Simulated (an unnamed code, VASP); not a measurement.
# TePb: VASP beside the unnamed code

Aim: how closely do two programs agree when they are given the same cell, functional and k mesh? Valence electrons are named where the data sets of a main pair hold unlike numbers.

Main program and level: unnamed code; plane waves, with VASP 6.6.1 beside it; band structure at HSE06 and band structure at HSE03.

## Step 1: Set-up

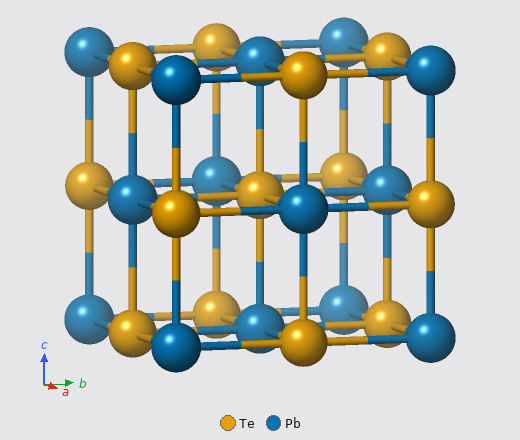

Start, viewed slightly off an axis; tellurium orange, lead blue. This picture shows the conventional cell, with its axes. Some periodic images of atoms are drawn too.

Structure file:

```cif
data_structure
_symmetry_space_group_name_H-M 'Fm-3m'
_symmetry_Int_Tables_number 225
_cell_length_a 6.4620
_cell_length_b 6.4620
_cell_length_c 6.4620
_cell_angle_alpha 90.000
_cell_angle_beta 90.000
_cell_angle_gamma 90.000
_cell_volume 269.84
loop_
_atom_site_label
_atom_site_type_symbol
_atom_site_symmetry_multiplicity
_atom_site_Wyckoff_symbol
_atom_site_fract_x
_atom_site_fract_y
_atom_site_fract_z
_atom_site_occupancy
Te1 Te 4 b 0.50000 0.00000 0.00000 1
Pb1 Pb 4 a 0.00000 0.00000 0.00000 1
```

## Step 2: unnamed code: band structure, HSE06

The unnamed code runs on its default PAW (the set named soft_2) files.

The same path points are solved in both programs, so levels can be compared one by one.

The input, input.yaml:

```yaml
crystal:
  lattice:
    - [0.0, 3.231, 3.231]
    - [3.231, 0.0, 3.231]
    - [3.231, 3.231, 0.0]
  atoms:
    - { symbol: Te, position: [0.5, 0.5, 0.5] }
    - { symbol: Pb, position: [0.0, 0.0, 0.0] }
hamiltonian:
  xc: { exchange: pbe, correlation: pbe, exx: { coeff: 0.25, omega: 0.2 } }
  pseudopotentials: { kind: paw }
kpoints:
  mp_grid: { grid: [4, 4, 4] }
  band_path:
    path:
      - [0.0, 0.0, 0.0]
      - [0.5, 0.0, 0.5]
      - [0.5, 0.2, 0.7]
      - [0.4, 0.35, 0.75]
      - [0.15, 0.15, 0.3]
      - [0.2, 0.2, 0.2]
      - [0.5, 0.5, 0.5]
      - [0.55, 0.4, 0.55]
      - [0.6, 0.25, 0.65]
      - [0.5, 0.25, 0.75]
      - [0.5, 0.5, 0.5]
      - [0.375, 0.375, 0.75]
      - [0.5, 0.0, 0.5]
    npoints: 1
scf:
  occupations: { method: gaussian, width: 0.02 }
  n_extra_bands: 7
output:
  forces: true
  stress: true
  eigenvalues: true
  write_density: true
  write_potential: true
  elf: true
  volumetric_format: npy
```

Started as:

```console
$ dft run input.yaml --threads 4 --pin off --max-ram 9216MiB --backend cpu --events-out ev --progress --plain --runs-dir out
```

Numbers of over 12 decimals in the logs are rounded to 6 here.

Output:

```text
Warning: output.stress: scf.convergence.dr2_threshold = 1e-7 eV (the SCF's general default) is looser than the 2e-10 eV advised for a printed stress (1e-10 eV for each atom of the cell: 2). What an SCF threshold leaves in a stress goes as its square root, and in the free energy as the threshold itself, and one threshold admits the most on a small cell: [figures from the program's tests cut] Set scf.convergence.dr2_threshold to 2e-10 eV or tighter. The threshold is an SCF's pass mark: one that does not reach it within its budget of iterations ends unconverged, or closes short of it on a stop that the run arms, and scf.convergence.dr2_threshold's page says what that costs each kind of run
Warning: output.stress: scf.exx.energy_threshold = 1e-6 eV is looser than the 2e-8 eV advised for a stress under a hybrid functional (1e-8 eV for each atom of the cell: 2). Every SCF of the exchange loop can meet its threshold on dr2 while the loop round them stops early: no threshold on dr2 bounds what that leaves in the stress. Set scf.exx.energy_threshold to 2e-8 eV or tighter. The threshold is the loop's pass mark: a loop that does not reach it within its budget of cycles ends unconverged, and scf.exx.energy_threshold's page has the law
scf.n_extra_bands = 7 over 15 filled bands (N_el = 30.0): the run solves 22 bands
Engine: dft, x86_64-unknown-linux-gnu
Pseudopotentials: kind: paw
Pseudopotential: Te, paw, valence charge 16, recommended cutoff 420 eV (normal), Te.paw
Pseudopotential: Pb, paw, valence charge 14, recommended cutoff 420 eV (normal), Pb.paw
Functional definition: unnamed
  parameter a_1 = 0.25
  parameter omega_1 = 0.2/angstrom
  exchange = pbe_x + (-a_1)*pbe_x_sr(omega_1) + a_1*exact_x_sr(omega_1)
  correlation = pbe_c
Crystal: 2 atoms, lattice volume = 67.459 Å³
Basis set: ecut = 420 eV, 1363 PW (Γ), exchange–correlation on 64×64×64 points (8 copies of the dense FFT grid, shifted against one another)
Bands: 22, of which v1, the nominal top of the filled ones, is band 15 counted from 1 (14 counted from 0)
Symmetry: 48 space group operations
Space group: Fm-3m (ITA 225), of the structure as read, at distance tolerance 4.1e-5 Å
k-points: 8 of 64
Non-local potential: Te, projectors of the file, l = 0: 2, l = 1: 2, l = 2: 2, l = 3: 2
Non-local potential: Pb, projectors of the file, l = 0: 2, l = 1: 2, l = 2: 2, l = 3: 2
PAW form: soft (Blöchl's): semilocal exchange-correlation on the pseudo side does not see the compensation charge
PAW frozen core: Te, regenerated for the run's functional, and the local potential with it (the file was generated under x = pbe(κ = 0.804, μ = 0.219515), c = pbe(β = 0.066725))
PAW frozen core: Pb, regenerated for the run's functional, and the local potential with it (the file was generated under x = pbe(κ = 0.804, μ = 0.219515), c = pbe(β = 0.066725))
PAW one-centre angular grid: Te, 590 points (default); XC on 64 Gauss nodes
PAW one-centre angular grid: Pb, 590 points (default); XC on 64 Gauss nodes
Initial density: superposition of atomic densities (neutral atoms: chi_scale 0, normalization atom), corrected by the library's trained network
Initial wavefunctions: pseudopotential atomic-orbital guess
Functional: x = pbe(κ = 0.804, μ = 0.219515), c = pbe(β = 0.066725), warm-up for x = pbe(κ = 0.804, μ = 0.219515) + 0.25 (exact − pbe) at short range (hse, ω = 0.2 Å⁻¹), c = pbe(β = 0.066725)
SCF iter   1: F=—  HF=-18887.157620 eV  |F-HF|=—  |Δ(HF+E_count)|=         —  Δρ=6.77e-4  dr2=3.60e-4  ethr=1.77e-3  ⟨swp⟩=14.0  Hψ=892  notcnv=0
preconditioner: auto → none  [insulator: Δε(μ)=0.729 eV  Ē_g=17.002 eV  σ=0.020 eV  W_gap=1.00  n_scr=14 (ndim 8)  ℏωp=20.2 eV  f_vac=0.014  D(μ)=0.00/eV (n_scr^D=0)]
SCF iter   2: F=—  HF=-18887.158210 eV  |F-HF|=—  |Δ(HF+E_count)|=   5.90e-4  Δρ=2.75e-4  dr2=5.62e-5  ethr=1.20e-6  ⟨swp⟩=5.0  Hψ=592  notcnv=0  defer=3
SCF iter   3: F=-18887.158258 eV  HF=-18887.158245 eV  |F-HF|=1.29e-5  |Δ(HF+E_count)|=   3.48e-5  Δρ=1.31e-4  dr2=1.09e-5  ethr=1.87e-7  ⟨swp⟩=3.6  Hψ=329  notcnv=0
SCF 1 stopped early in 3 iterations: F = -18887.158258 eV  dr2 = 1.09e-5
  greatest PAW one-centre occupation: 0.998 electrons in one spin orbital (limit 2), on the Te atom at site 0 (counted from 0), in its partial waves of l = 2
Initial density: handed on by an earlier stage of this run
Initial wavefunctions: those handed on with the density
Functional: x = pbe(κ = 0.804, μ = 0.219515) + 0.25 (exact − pbe) at short range (hse, ω = 0.2 Å⁻¹), c = pbe(β = 0.066725)
Exchange kernel: α = 0.2500, screened, ω = 0.2000 Å⁻¹, Wigner–Seitz truncation, v(0) = 1120.4729 eV·Å³, q-mesh 4×4×4, nearest image of the exchange supercell L = 18.28 Å, pair-density grid 18×18×18, without the augmentation charges, whose exchange is taken in its separable form by FFT convolution over the k-point mesh (sized by the pseudopotential files, 25×25×25 at the most), smooth part of the exact exchange by density-matrix convolution
Frozen-core exchange: fock
SCF iter   1: F=—  HF=-18895.290027 eV  |F-HF|=—  |Δ(HF+E_count)|=         —  Δρ=5.10e-3  dr2=1.51e-2  ethr=3.64e-7  ⟨swp⟩=8.5  Hψ=909  notcnv=0
preconditioner: auto → none  [insulator: Δε(μ)=1.114 eV  Ē_g=18.857 eV  σ=0.020 eV  W_gap=1.00  n_scr=14 (ndim 8)  ℏωp=20.2 eV  f_vac=0.013  D(μ)=0.00/eV (n_scr^D=0)]
SCF iter   2: F=—  HF=-18895.285244 eV  |F-HF|=—  |Δ(HF+E_count)|=   4.78e-3  Δρ=1.70e-3  dr2=1.91e-3  ethr=3.64e-7  ⟨swp⟩=4.1  Hψ=604  notcnv=0
SCF iter   3: F=—  HF=-18895.290359 eV  |F-HF|=—  |Δ(HF+E_count)|=   5.11e-3  Δρ=9.52e-4  dr2=7.20e-4  ethr=3.64e-7  ⟨swp⟩=4.1  Hψ=541  notcnv=0
iter 4 solved again at ethr=3.54e-8 eV; its pass at ethr=3.64e-7 eV (dr2=1.06e-5 eV) is discarded
SCF iter   4: F=—  HF=-18895.290147 eV  |F-HF|=—  |Δ(HF+E_count)|=   2.12e-4  Δρ=1.71e-4  dr2=2.33e-5  ethr=3.54e-8  ⟨swp⟩=3.1  Hψ=699  notcnv=0
SCF iter   5: F=—  HF=-18895.290221 eV  |F-HF|=—  |Δ(HF+E_count)|=   7.31e-5  Δρ=1.08e-4  dr2=1.50e-5  ethr=3.54e-8  ⟨swp⟩=4.0  Hψ=356  notcnv=0
SCF iter   6: F=-18895.290217 eV  HF=-18895.290217 eV  |F-HF|=1.03e-7  |Δ(HF+E_count)|=   3.93e-6  Δρ=1.69e-5  dr2=1.22e-6  ethr=3.54e-8  ⟨swp⟩=3.2  Hψ=324  notcnv=0
SCF 2 stopped early in 6 iterations: F = -18895.290217 eV  dr2 = 1.22e-6
hybrid outer 1: dexx = +5.752e-3 eV, tail = 5.60e-5 eV
Exchange kernel: α = 0.2500, screened, ω = 0.2000 Å⁻¹, Wigner–Seitz truncation, v(0) = 1120.4729 eV·Å³, q-mesh 4×4×4, nearest image of the exchange supercell L = 18.28 Å, pair-density grid 18×18×18, without the augmentation charges, whose exchange is taken in its separable form by FFT convolution over the k-point mesh (sized by the pseudopotential files, 25×25×25 at the most), smooth part of the exact exchange by density-matrix convolution
Frozen-core exchange: fock
SCF iter   1: F=—  HF=-18895.290172 eV  |F-HF|=—  |Δ(HF+E_count)|=         —  Δρ=3.79e-5  dr2=1.68e-6  ethr=9.34e-7  ⟨swp⟩=4.0  Hψ=412  notcnv=0
preconditioner: auto → none  [insulator: Δε(μ)=1.131 eV  Ē_g=18.842 eV  σ=0.020 eV  W_gap=1.00  n_scr=14 (ndim 8)  ℏωp=20.2 eV  f_vac=0.013  D(μ)=0.00/eV (n_scr^D=0)]
SCF iter   2: F=—  HF=-18895.290172 eV  |F-HF|=—  |Δ(HF+E_count)|=   3.67e-7  Δρ=1.45e-5  dr2=8.11e-8  ethr=5.37e-9  ⟨swp⟩=4.0  Hψ=413  notcnv=0
SCF iter   3: F=-18895.290172 eV  HF=-18895.290172 eV  |F-HF|=1.88e-9  |Δ(HF+E_count)|=   1.58e-7  Δρ=2.88e-6  dr2=4.67e-9  ethr=1.64e-10  ⟨swp⟩=4.4  Hψ=492  notcnv=0  defer=1
SCF 3 converged in 3 iterations: F = -18895.290172 eV  dr2 = 4.67e-9
  Residual-converged pass: ⟨swp⟩=3.1  Hψ=375  notcnv=0  max |occ|·‖R‖ = 2.0e-6 eV (tolerance 2.4e-6 eV)  dr2=4.62e-9  dr2_onsite=4.99e-10  max |Δocc| = 0.0e0
hybrid outer 2: dexx = +1.633e-7 eV, tail = 1.58e-8 eV, Δε = 2.89e-3 eV (about 1.10e-4 eV left of the loop's levels)
NSCF: frozen V_eff on 13 k-points
hybrid SCF converged: 2 outer / 9 inner (+3 warm-up), last move |dexx| = 1.63e-7 eV, tail = 1.58e-8 eV
Stability not checked: this state was not tested for a lower state beside it, because the functional holds exact exchange (a hybrid, or Hartree-Fock), whose exchange loop this test does not read (fock_operator; see scf.lower_state_search)
Free energy (F): -18895.290172 eV
Frozen-core exchange: fock
Harris-Foulkes:  -18895.290172 eV  (|F-HF|=1.88e-9)
Internal energy: -18895.290172 eV  (E = F + TS)
E sigma→0 (E₀):  -18895.290172 eV
Fermi energy:    9.003325 eV
--- Per-component energies (eV) ---
  E_band       = -373.214339
  E_kinetic    = 467.348663
  E_local      = -2383.781024  (includes V_loc(G=0)·N_el)
  E_nonlocal   = 38.453709
  E_hartree    = 1257.038033
  E_xc         = -275.875162
  E_vxc        = -189.780710  (∫ρ·V_xc dr)
  E_exx        = -76.956223  (= α·E_x^exact, valence–valence)
  E_paw        = -15068.750734  (= ΣΔE_a)
  E_vpaw       = -665.617164  (= ΣTr[D̂ρ^β])
  E_aug_tail   = -0.000149  (compensation charges beyond the density's cutoff)
  E_ewald      = -2852.919164
  E_core_change = 0.151880  (= ΣΔE_core)
  E_smearing   = -0.000000  (= −TS)
  E_closure    = -0.000002  (closes the sum)
  Σ components = -18895.290172   (vs F -18895.290172, Δ=0.00e0)
--- Forces (eV/Å), atoms counted from 1 ---
  atom   1  Te     0.00000000     0.00000000     0.00000000
  atom   2  Pb    -0.00000000    -0.00000000    -0.00000000
  max |Σ_I F_I| component: 2.56e-30 eV/Å
--- Stress (GPa, compression-positive) ---
        1.161128       0.000000      -0.000000
        0.000000       1.161128      -0.000000
       -0.000000      -0.000000       1.161128
  P = ⅓ Tr σ = 1.1611 GPa (11.611 kbar)
--- Band table (eV; the first three rows and the last of 8) ---
  k-point 0: bands = [... 11 lower, 2.5426, 6.8471, 6.8471, 6.8471, 13.1912, 13.1912, 13.1912, 14.8265, ... 3 higher]
  k-point 1: bands = [... 11 lower, 0.8370, 7.0252, 7.0252, 7.7306, 11.0284, 11.3582, 11.3582, 15.0007, ... 3 higher]
  k-point 2: bands = [... 11 lower, -0.9763, 7.3225, 7.3225, 8.4378, 9.5689, 10.0793, 10.0793, 17.5655, ... 3 higher]
  k-point 7: bands = [... 11 lower, -0.2408, 4.1451, 4.1451, 7.9669, 10.5566, 14.3026, 14.3026, 16.0824, ... 3 higher]
```

Wall time 34 s (4 threads of Intel Xeon Platinum 8175M at 2.50GHz (Skylake/Cascade Lake), shared host); peak memory 1 GiB; 2 min of CPU time.

Reading the cycles: dr2 is the Hartree energy of the density residual (eV), the measure of convergence; HF is the Harris–Foulkes estimate of the energy, which meets the free energy F at convergence.

## Step 3: VASP: band structure, HSE06

The same cell, functional, mesh and smearing now go to VASP, with its own data sets.

Lines of VASP's logs that name or quote its potential files are left out.

The run reads the wave functions of an earlier VASP run, which isn't shown here.

The input, INCAR:

```
SYSTEM = TePb
PREC = Accurate
ENCUT = 407
EDIFF = 1E-06
NELM = 100
ISMEAR = 0
SIGMA = 0.02
LREAL = .FALSE.
ALGO = Normal
LHFCALC = .TRUE.
AEXX = 0.25
GGA = PE
HFSCREEN = 0.2
LASPH = .TRUE.
NBANDS = 16
PRECFOCK = Fast
LORBIT = 11
LWAVE = .FALSE.
LCHARG = .FALSE.
KPAR = 4
```

The input, POSCAR:

```
TePb
1.0
    0.0000000000      3.2310000000      3.2310000000
    3.2310000000      0.0000000000      3.2310000000
    3.2310000000      3.2310000000      0.0000000000
Te Pb
1 1
Direct
    0.5000000000      0.5000000000      0.5000000000
    0.0000000000      0.0000000000      0.0000000000
```

The input, KPOINTS:

```
Automatic mesh
0
Gamma
4 4 4
0 0 0
```

The input, KPOINTS_OPT:

```
Line mode
6
Line-mode
Reciprocal
  0.00000000   0.00000000   0.00000000 GAMMA
  0.50000000   0.00000000   0.50000000 X

  0.50000000   0.00000000   0.50000000 X
  0.50000000   0.25000000   0.75000000 W

  0.50000000   0.25000000   0.75000000 W
  0.37500000   0.37500000   0.75000000 K

  0.37500000   0.37500000   0.75000000 K
  0.00000000   0.00000000   0.00000000 GAMMA

  0.00000000   0.00000000   0.00000000 GAMMA
  0.50000000   0.50000000   0.50000000 L

  0.50000000   0.50000000   0.50000000 L
  0.62500000   0.25000000   0.62500000 U

  0.62500000   0.25000000   0.62500000 U
  0.50000000   0.25000000   0.75000000 W

  0.50000000   0.25000000   0.75000000 W
  0.50000000   0.50000000   0.50000000 L

  0.50000000   0.50000000   0.50000000 L
  0.37500000   0.37500000   0.75000000 K

  0.62500000   0.25000000   0.62500000 U
  0.50000000   0.00000000   0.50000000 X
```

Potentials, in the order of the species: Te and Pb_d (PBE family, release 64).

Started as:

```console
$ mpirun -np 4 vasp_std
```

Output:

```text
[banner, memory and clock lines left out]
running    4 mpi-ranks, on    1 nodes
 distrk:  each k-point on    1 cores,    4 groups
 distr:  one band on    1 cores,    1 groups

 POSCAR found type information on POSCAR TePb
 POSCAR found :  2 types and       2 ions
 LDA part: xc-table for (Slater+PW92), standard interpolation
 found WAVECAR, reading the header
 POSCAR, INCAR and KPOINTS ok, starting setup
 FFT: planning ... GRIDC
 FFT: planning ... GRID_SOFT
 FFT: planning ... GRID
 reading WAVECAR
 the WAVECAR file was read successfully
 initial charge from wavefunction
 entering main loop
       N       E                     dE             d eps       ncg     rms          rms(c)
DAV:   1    -0.898838402155E+01   -0.89884E+01   -0.11707E+00   264   0.999E+00    0.923E+00
DAV:   2    -0.899586186691E+01   -0.74778E-02   -0.35901E-02   288   0.130E+00    0.590E+00
DAV:   3    -0.899449620573E+01    0.13657E-02   -0.26567E-03   392   0.537E-01    0.367E+00
DAV:   4    -0.899416822608E+01    0.32798E-03   -0.64577E-04   352   0.233E-01    0.221E+00
DAV:   5    -0.899410935253E+01    0.58874E-04   -0.15052E-04   352   0.113E-01    0.133E+00
DAV:   6    -0.899408983788E+01    0.19515E-04   -0.19315E-05   344   0.494E-02    0.799E-01
DAV:   7    -0.899408406438E+01    0.57735E-05   -0.47902E-06   336   0.232E-02    0.477E-01
DAV:   8    -0.899408356166E+01    0.50272E-06   -0.18469E-06   336   0.113E-02
   1 F= -.89940836E+01 E0= -.89940836E+01  d E =-.237174E-27
 Start KPOINTS_OPT (optional k-point list driver)
k-point batch [1-8\60]
       N       E                     dE             ncg
DAV:   1     0.360267507708E+03   -0.27238E+04      256
DAV:   2    -0.975244230771E+03   -0.13355E+04      272
DAV:   3    -0.107237295282E+04   -0.97129E+02      360
DAV:   4    -0.107549436583E+04   -0.31214E+01      368
DAV:   5    -0.107557550898E+04   -0.81143E-01      384
DAV:   6    -0.107557659385E+04   -0.10849E-02      400
DAV:   7    -0.107557661197E+04   -0.18127E-04      352
DAV:   8    -0.107557661228E+04   -0.30467E-06      280
[...]
k-point batch [57-60\60]
       N       E                     dE             ncg
DAV:   1     0.252462452823E+04   -0.21976E+04      136
DAV:   2     0.187836617147E+04   -0.64626E+03      128
DAV:   3     0.182969112461E+04   -0.48675E+02      160
DAV:   4     0.182808215655E+04   -0.16090E+01      176
DAV:   5     0.182802825235E+04   -0.53904E-01      192
DAV:   6     0.182802540474E+04   -0.28476E-02      208
DAV:   7     0.182802536222E+04   -0.42530E-04      192
DAV:   8     0.182802536142E+04   -0.79566E-06      160
```

From OUTCAR (step 3):

```text
ion  position               nearest neighbor table
   1  0.500  0.500  0.500-   2 3.23   2 3.23   2 3.23   2 3.23   2 3.23   2 3.23
   2  0.000  0.000  0.000-   1 3.23   1 3.23   1 3.23   1 3.23   1 3.23   1 3.23

  LATTYP: Found a face centered cubic cell.
 ALAT       =     6.4620000000

 Subroutine GETGRP returns: Found 48 space group operations
 (whereof 48 operations were pure point group operations)

The static configuration has the point symmetry O_h .

 Found      8 irreducible k-points:

   k-points           NKPTS =      8   k-points in BZ     NKDIM =     64   number of bands    NBANDS=     16

   dimension x,y,z NGX =    30 NGY =   30 NGZ =   30
   dimension x,y,z NGXF=    60 NGYF=   60 NGZF=   60

   ENCUT  =  407.0 eV  29.91 Ry    5.47 a.u.   7.52  7.52  7.52*2*pi/ulx,y,z

   NELECT =      20.0000    total number of electrons

 k-points in reciprocal lattice and weights: Automatic mesh
   0.00000000  0.00000000  0.00000000       0.016
   0.25000000  0.00000000  0.00000000       0.125
   0.50000000  0.00000000  0.00000000       0.062
   0.25000000  0.25000000  0.00000000       0.094
   0.50000000  0.25000000  0.00000000       0.375
  -0.25000000  0.25000000  0.00000000       0.188
   0.50000000  0.50000000  0.00000000       0.047
  -0.25000000  0.50000000  0.25000000       0.094

  exchange ACFDT corr.  =         0.00000000  see jH, gK, PRB 81, 115126

 average (electrostatic) potential at core
       1 -84.3519       2 -85.9591

 E-fermi :   5.4966

 k-point     1 :       0.0000    0.0000    0.0000
  band No.  band energies     occupation
    ...
      6      -7.9436      2.00000
      7      -0.5864      2.00000
      8       3.7557      2.00000
      9       3.7557      2.00000
     10       3.7557      2.00000
     11      10.1205      0.00000
     12      10.1205      0.00000
     13      10.1205      0.00000
     14      11.7254      0.00000
     15      11.7254      0.00000
    ...

 k-point     2 :       0.2500    0.0000    0.0000
  band No.  band energies     occupation
    ...
      6      -7.3674      2.00000
      7      -2.2680      2.00000
      8       3.9328      2.00000
      9       3.9328      2.00000
     10       4.6278      2.00000
     11       7.9203      0.00000
     12       8.2805      0.00000
     13       8.2805      0.00000
     14      11.9121      0.00000
     15      12.9003      0.00000
    ...

 k-point     3 :       0.5000    0.0000    0.0000
  band No.  band energies     occupation
    ...
      6      -6.3536      2.00000
      7      -4.0660      2.00000
      8       4.2281      2.00000
      9       4.2281      2.00000
     10       5.3465      2.00000
     11       6.4392      0.00000
     12       7.0030      0.00000
     13       7.0030      0.00000
     14      14.5080      0.00000
     15      15.4062      0.00000
    ...

  energy-cutoff  :      407.00
  volume of cell :       67.46
      direct lattice vectors                 reciprocal lattice vectors
     0.000000000  3.231000000  3.231000000    -0.154750851  0.154750851  0.154750851
     3.231000000  0.000000000  3.231000000     0.154750851 -0.154750851  0.154750851
     3.231000000  3.231000000  0.000000000     0.154750851  0.154750851 -0.154750851

 POSITION                                       TOTAL-FORCE (eV/Angst)
 -----------------------------------------------------------------------------------
      3.23100      3.23100      3.23100         0.000000     -0.000000      0.000000
      0.00000      0.00000      0.00000        -0.000000      0.000000     -0.000000
 -----------------------------------------------------------------------------------
    total drift:                               -0.000000     -0.000001     -0.000000

  FREE ENERGIE OF THE ION-ELECTRON SYSTEM (eV)
  ---------------------------------------------------
  free  energy   TOTEN  =        -8.9940835617 eV

  energy  without entropy=       -8.9940835617  energy(sigma->0) =       -8.99408356

 total charge
# of ion       s       p       d       tot
------------------------------------------
    1        1.333   2.157   0.017   3.507
    2        1.494   0.536   9.839  11.869
--------------------------------------------------
tot          2.828   2.693   9.856  15.376

[... 3 further parts left out ...]
```

The k-mesh is coarse for exact exchange; levels may shift by about 0.1 eV on a finer one. Spin-orbit coupling is off here; with elements this heavy it splits and shifts levels by tenths of an eV or more. The PAW data sets were made with PBE, which is usual practice but a small mismatch for other functionals.

(Part 1 of 2 ends here.)

[Lines on the potential files, build, host, timing and source positions are cut from VASP's logs without a mark.]

[Logs are printed without paths, hosts, clocks, repeated set-up lines and the standing remarks that a program may print on its own settings, such as how far it seeks lower states.]

[Hosts, paths, dates, database ids (printed as entryN), source tags and the programs' standing remarks are cut or masked in the printed files.]
